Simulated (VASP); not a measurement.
# Atomic motion in the optical modes of TaP

TaP in the tetragonal space group I4₁md. The arrows show how the atoms move in three of the vibrations at the zone centre; half a period later all arrows turn round. Modes computed with r²SCAN+rVV10 in VASP, at the computed lattice constants.

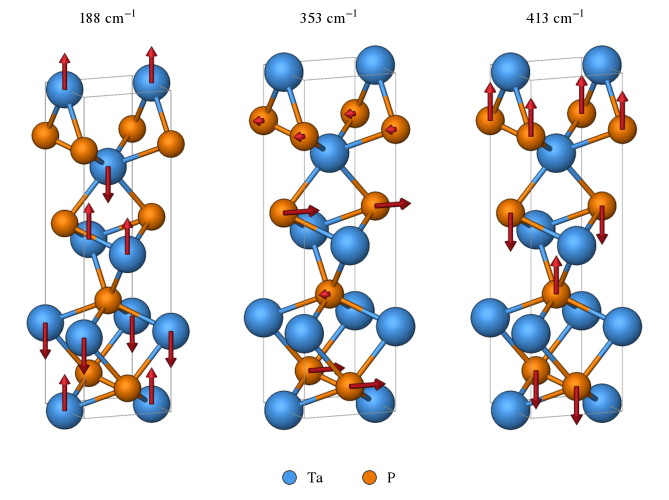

- The mode at 188 cm⁻¹: Ta has 100 % of the kinetic energy.
- The mode at 353 cm⁻¹ is twofold, so the motion can also point elsewhere; in it P has 95 % of the kinetic energy.
- The mode at 413 cm⁻¹: the Ta atoms stay at rest and the P atoms move.

Measured cost: 30 min on 8 MPI ranks of Intel Xeon Platinum 8375C at 2.90GHz (Ice Lake), shared host (VASP, finite displacements, r2SCAN+rVV10, TaP, 4 atoms, k-mesh 10×10×10, cutoff 450 eV).
